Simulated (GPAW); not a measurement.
# X-ray absorption near the L₃ edge of Rh with and without a core hole

Rhodium (Rh) in the cubic space group Fm3̄m, with a = 3.796 Å. Nearest to the absorbing atom are 12 Rh at 2.68 Å. The Rh L₃ edge was computed with PBE in GPAW, from dipole transitions into the empty bands. The lines are broadened by a Gaussian of 2.13 eV full width that widens to 3.5 eV at 25 eV.

Both curves are for the same site and scaled to the same mean over the first 20 eV, so a change of the whole doesn't show. Each counts energy from its own Fermi level.

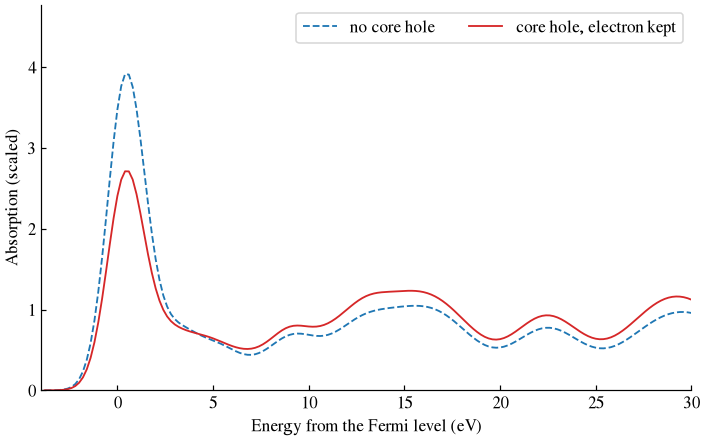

With the hole, the first 6 eV of the scaled curve hold 21 % less weight than without it. Point by point the curves differ by up to 31 % of the greatest height. In a metal the hole can pull levels below the Fermi level, where they fill and no longer absorb. A strong maximum stays near 0.5 eV and shrinks to 69 % of its height. Only the L₃ part is shown: the L₂ edge isn't added. The cell is small for a core hole: its images are 6.6 Å away.

What the underlying runs cost (GPAW, PBE, Rh, cutoff 430 eV), all on 4 MPI ranks of Arm Neoverse V2, shared host:

| run | atoms | k-mesh | spectrum's k-mesh | empty bands | core hole | wall time |
| --- | --- | --- | --- | --- | --- | --- |
| SCF | 1 | 11×11×11 | – | – | – | 4.8 s |
| core-level spectrum | 1 | 15×15×15 | 12×12×12 | 17 | – | 7.7 s |
| core-level spectrum | 16 | 5×5×5 | 5×5×5 | 213 | XCH | 4.4 min |
